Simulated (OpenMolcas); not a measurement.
# V⁴⁺ among point charges: CASSCF and CASPT2 levels and susceptibility

How does a field of 6 point charges split the states of V⁴⁺, and what χT follows?

Program: OpenMolcas 26.06. Level of theory: state-averaged CASSCF and CASPT2, spin-orbit coupling by RASSI with atomic mean-field integrals. These are calculated values, not measurements, unless marked.

## (1) What is computed

- Species: V⁴⁺ (vanadium, Z = 23, 19 electrons)
- Basis: ANO-RCC-VDZP [5s4p2d1f], 34 functions
- Scalar Hamiltonian: DKH2, point nucleus
- Inactive shells: 1s 2s 2p 3s 3p
- Active space: 1 electron in 5 orbitals (3d)
- Some configurations of this space: 3d
- Orbitals: optimised for each spin and parity, averaged over all roots

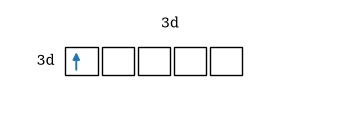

The shells outside the core, filled by Hund's rule for the drawing.

The ion sits among 6 point charges of -1.5 e arranged as a trigonal prism (D3h), 1.94 Å from the ion, with a polar angle of 48.6° against the regular 49.1°.

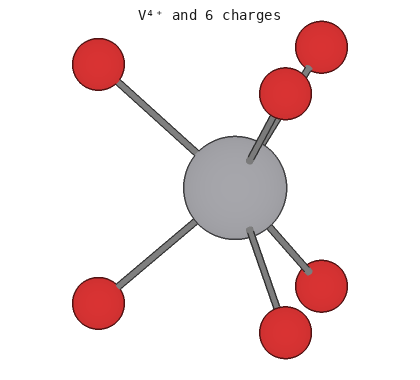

The ion and the point charges (red).

The work runs as a chain of OpenMolcas steps in one folder; each step below is one input file. Labels, J, g values, rates, χT and fits are worked out afterwards by a script from the matrices that RASSI stores.

## (2) Basis and integrals

a.inp

```
&GATEWAY
Coord
1

V 0.0 0.0 0.0
Basis=ANO-RCC-VDZP
Group=NoSym
NoMove
AngMom=0.0 0.0 0.0
AMFI
XField
6 Angstrom 0
1.455417 0.000000 1.282716 -1.500000
-0.727708 1.260428 1.282716 -1.500000
-0.727708 -1.260428 1.282716 -1.500000
1.455417 0.000000 -1.282716 -1.500000
-0.727708 1.260428 -1.282716 -1.500000
-0.727708 -1.260428 -1.282716 -1.500000
&SEWARD
```

The run is started by

```bash
> OMP_NUM_THREADS=1 MOLCAS_MEM=1689 MOLCAS_PROJECT=a pymolcas a.inp > a.log
```

Standard output:

```text
Basis set label: V.ANO-RCC...5S4P2D1F.

      Electronic valence basis set:
      ------------------
      Associated Effective Charge  23.000000 au
      Associated Actual Charge     23.000000 au
      Nuclear Model: Point charge

      Shell  nPrim  nBasis  Cartesian Spherical Contaminant
         s      21       5        X
         p      15       4        X
         d      10       2                 X
         f       6       1                 X
                  Relativistic Douglas-Kroll-Hess integrals:
                    - DKH order of Hamiltonian: 2
                    - DKH order of Properties : 0
                  Atomic mean-field integrals
```

## (3) CASSCF: doublets, 5 roots

a.inp

```
&RASSCF
FileOrb=start.orb
Symmetry=1
Spin=2
nActEl=1 0 0
Inactive=9
Ras2=5
CIRoot=5 5 1
SDav=5
CIMx=300
Iter=120 100
PrWF=0.3
OrbListing=Nothing
MaxOrb=0
>>> COPY $Project.JobIph JOB001
```

The run is started by

```bash
> OMP_NUM_THREADS=1 MOLCAS_MEM=1689 MOLCAS_PROJECT=a pymolcas a.inp > a.log
```

start.orb holds the contracted functions of the basis, ordered by shell, or the orbitals of the step before.

Standard output (excerpt; [...] marks lines left out):

```text
[...]
      Number of active orbitals                  5
[...]
      Spin quantum number                      0.5
[...]
      Active orbitals                            5
[...]
      Number of CSFs                             5
      Number of root(s) required                 5
[...]
      Convergence after  7 iterations
[...]
      Natural orbitals and occupation numbers for root  1
      sym 1:   1.000000   0.000000   0.000000   0.000000   0.000000
      Natural orbitals and occupation numbers for root  2
      sym 1:   0.000000   0.000000   0.000000   0.000000   1.000000
      Natural orbitals and occupation numbers for root  3
      sym 1:   0.000000   0.000000   1.000000  -0.000000  -0.000000
::    RASSCF root number  1 Total energy:   -954.52001599
::    RASSCF root number  2 Total energy:   -954.52001599
::    RASSCF root number  3 Total energy:   -954.50464129
::    RASSCF root number  4 Total energy:   -954.49788143
::    RASSCF root number  5 Total energy:   -954.49788140
```

## (4) RASSI: spin-orbit coupling between the states

a.inp

```
&RASSI
NrOfJobIphs=1 5
1 2 3 4 5
IphNames
JOB001
EJob
SpinOrbit
DIPRint=1.0
SOCoupling=1000.0
Subsets=2
Property=9
'ANGMOM' 1 'ANGMOM' 2 'ANGMOM' 3 'MLTPL  1' 1 'MLTPL  1' 2 'MLTPL  1' 3
'AMFI' 1 'AMFI' 2 'AMFI' 3
SOProperty=3
'ANGMOM' 1 'ANGMOM' 2 'ANGMOM' 3
```

The run is started by

```bash
> OMP_NUM_THREADS=1 MOLCAS_MEM=1689 MOLCAS_PROJECT=a pymolcas a.inp > a.log
```

Standard output (excerpt; [...] marks lines left out):

```text
SPIN-FREE ENERGIES:
  (Shifted by EMIN (a.u.) =       -954.5200159891)
 SF State       Relative EMIN(au)   Rel lowest level(eV)    D:o, cm**(-1)      L_eff
     1             0.0000000000        0.0000000000              0.0000         2.0
     2             0.0000000034        0.0000000923              0.0007         2.0
     3             0.0153746954        0.4183667747           3374.3556         2.0
     4             0.0221345558        0.6023119467           4857.9735         2.0
     5             0.0221345859        0.6023127657           4857.9801         2.0
     Dipole printing threshold changed to   1.00000000E+00
[...]
Eigenvalues of complex Hamiltonian:
   -----------------------------------
  (Shifted by EMIN (a.u.) =       -954.5200159891)
 SO State       Relative EMIN(au)   Rel lowest level(eV)    D:o, cm**(-1)     J-value
     1            -0.0011211458        0.0000000000              0.0000         1.1
     2            -0.0011211458        0.0000000000              0.0000         1.1
     3             0.0010716489        0.0596689826            481.2628         1.2
     4             0.0010716489        0.0596689826            481.2628         1.2
     5             0.0151006485        0.4414175081           3560.2723         1.9
     6             0.0151006485        0.4414175081           3560.2723         1.9
     7             0.0218602787        0.6253564181           5043.8397         2.1
     8             0.0218602787        0.6253564181           5043.8397         2.1
     9             0.0227324101        0.6490883209           5235.2504         1.9
    10             0.0227324101        0.6490883209           5235.2504         1.9
Weights of the five most important spin-orbit-free states for each spin-orbit state.
[...]
```

Time for these steps: 1.3 s (1 thread of Arm Neoverse V2, shared host).

Spin-free states, with their symmetry labels:

| state | degeneracy | E (cm-1) | free-ion L (%) |
| --- | --- | --- | --- |
| 2E | 2 | 0 | D (100) |
| 2A1 | 1 | 3374 | D (100) |
| 2E | 2 | 4858 | D (100) |

With spin-orbit coupling:

```tsv
E (cm-1)	Degeneracy	Label	2S+1	g
0.0	2	E3/2	2	0.00 0.00 2.00
481.3	2	E1/2	2	0.00 0.00 6.00
3560	2	E1/2	2	0.96 0.96 1.92
5044	2	E1/2	2	0.08 1.05 1.05
5235	2	E3/2	2	0.00 0.00 4.00
```

Labels of spin-orbit levels are those of the rotation subgroup (D3 for D3h). Principal g values are given for doublets only; a zero marks a field direction without first-order Zeeman splitting.

Powder χT (cm³ K/mol): 0.13 at 2 K, 0.13 at 5 K, 0.13 at 10 K, 0.14 at 20 K, 0.16 at 50 K, 0.20 at 100 K, 0.24 at 150 K, 0.29 at 200 K, 0.35 at 250 K, 0.40 at 300 K.

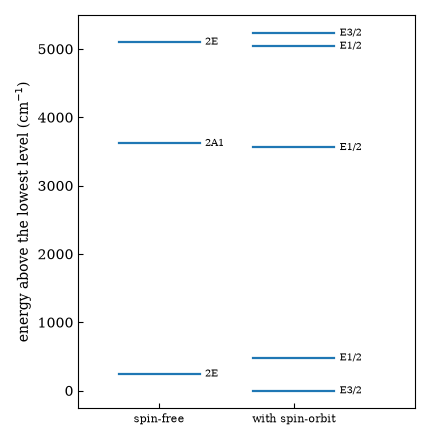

The states in the field without (left) and with (right) spin-orbit coupling.

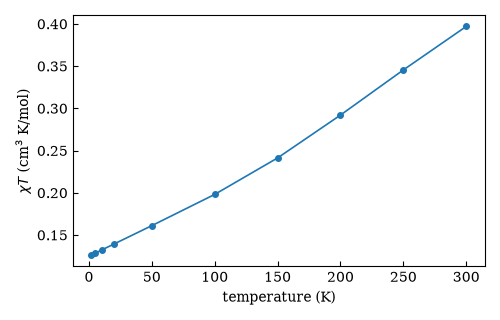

χT against temperature.

Orbitals of the lowest block (energies include the constant potential of the surroundings):

```csv
shell,space,energy (hartree),mean occupation,⟨r²⟩ (bohr²)
1s,inactive,-202.5083,2.000,0.00589
2s,inactive,-23.8596,2.000,0.110
2p,inactive,-19.7634,6.000,0.0914
3s,inactive,-2.7464,2.000,1.03
3p,inactive,-1.5182,6.000,1.10
3d,RAS2,,1.000,1.52
```

## (5) CASPT2: IPEA 0.25, imaginary shift 0.1 (closed shells correlated: 3s 3p)

a.inp

```
>>> COPY JOB001 $Project.JobIph
&CASPT2
Multistate=5 1 2 3 4 5
NoMult
Frozen=5
IPEA=0.25
Imaginary=0.1
MaxIter=60
WThr=0.0 0.3 0.05
PrWF=0.5
NoMix
```

Standard output:

```text
Orbital specifications:
      -----------------------

      Symmetry species                           1
                                                 a
      Frozen orbitals                            5
      Inactive orbitals                          4
      Active orbitals                            5
      Secondary orbitals                        20
      Deleted orbitals                           0
      Number of basis functions                 34
Type of calculation                        SS-CASPT2
      Fock operator                              state-specific
      IPEA shift                                 0.25
      Real shift                                 0.00
      Imaginary shift                            0.10
      The input orbitals will be transformed to quasi-canonical
Reference energy:        -954.5200159891
      E2 (Non-variational):      -0.1935883980
      Shift correction:          -0.0000668816
      E2 (Variational):          -0.1936552796
      Total energy:            -954.7136712687
      Residual norm:              0.0000002925
      Reference weight:           0.96622
      Contributions to the CASPT2 correlation energy
      Active & Virtual Only:         -0.0000000001
      One Inactive Excited:          -0.0366389048
      Two Inactive Excited:          -0.1569494932
Reference energy:        -954.5200159857
      E2 (Non-variational):      -0.1940609215
      Shift correction:          -0.0000674476
      E2 (Variational):          -0.1941283691
      Total energy:            -954.7141443548
      Residual norm:              0.0000002984
      Reference weight:           0.96605
      Contributions to the CASPT2 correlation energy
      Active & Virtual Only:         -0.0000000001
      One Inactive Excited:          -0.0370935545
      Two Inactive Excited:          -0.1569673669
::    CASPT2 Root  1     Total energy:   -954.71367127
::    CASPT2 Root  2     Total energy:   -954.71414435
::    CASPT2 Root  3     Total energy:   -954.69842449
::    CASPT2 Root  4     Total energy:   -954.69133871
::    CASPT2 Root  5     Total energy:   -954.69133858
```

Time for this run: 0.46 s (1 thread of Arm Neoverse V2, shared host).

SS-CASPT2: lowest energy less the reference's lowest, -0.1939 hartree; reference weights 0.966.

Spin-free states, with their symmetry labels:

```
state  degeneracy  E (cm-1)  free-ion L (%)
   2E           2         0         D (100)
  2A1           1      3398         D (100)
   2E           2      4953         D (100)
```

With spin-orbit coupling:

| E (cm-1) | Degeneracy | Label | 2S+1 | g |
| --- | --- | --- | --- | --- |
| 0 | 2 | E3/2 | 2 | 0.00 0.00 2.00 |
| 480 | 2 | E1/2 | 2 | 0.00 0.00 6.00 |
| 3590 | 2 | E1/2 | 2 | 1.00 1.00 1.93 |
| 5140 | 2 | E1/2 | 2 | 0.07 1.00 1.00 |
| 5330 | 2 | E3/2 | 2 | 0.00 0.00 4.00 |

Powder χT (cm³ K/mol): 0.13 at 2 K, 0.13 at 5 K, 0.13 at 10 K, 0.14 at 20 K, 0.16 at 50 K, 0.20 at 100 K, 0.24 at 150 K, 0.29 at 200 K, 0.35 at 250 K, 0.40 at 300 K.

## (6) The methods side by side

A. CASSCF
B. SS-CASPT2, IPEA 0.25, imaginary shift 0.1 (closed shells correlated: 3s 3p)

```
method  ground state  first state of that spin (cm-1)  first gap with spin-orbit (cm-1)  χT at 300 K
     A            2E                         2A1 3374                             481.3         0.40
     B            2E                         2A1 3398                             481.1         0.40
```

## (7) Summary of results

| quantity | value |
| --- | --- |
| method | SS-CASPT2, IPEA 0.25, imaginary shift 0.1 (closed shells correlated: 3s 3p) |
| spin-free ground state | 2E, 2-fold in its orbital part |
| first state of the same spin within the active space | 2A1 at 3400 cm⁻¹ |
| lowest level | 2-fold E3/2, g = 0.00, 0.00, 2.00 |
| next level | 481.1 cm⁻¹ |
| χT at 300 K | 0.40 cm³ K/mol |
| effective moment at 300 K | 1.78 μB |

Cost by method:

```csv
method,time of its own steps,time with the reference
A. CASSCF,1.3 s,1.3 s
"B. SS-CASPT2, IPEA 0.25, imaginary shift 0.1, +3s 3p",0.46 s,1.8 s
```

Times are of one thread on a shared host.

The spin-free ground state (2E) comes to 100 % from free-ion D terms and keeps the highest spin of the shell. χT at 300 K is 0.40, against 0.38 cm³ K/mol for the spin alone; near agreement at one temperature doesn't show that the orbital moment is quenched. CASPT2 does not keep the components of a term degenerate, and the means are used. The field of point charges can differ much from that of real complexes. Point charges carry no covalency, so the field is a model and not that of real ligands.
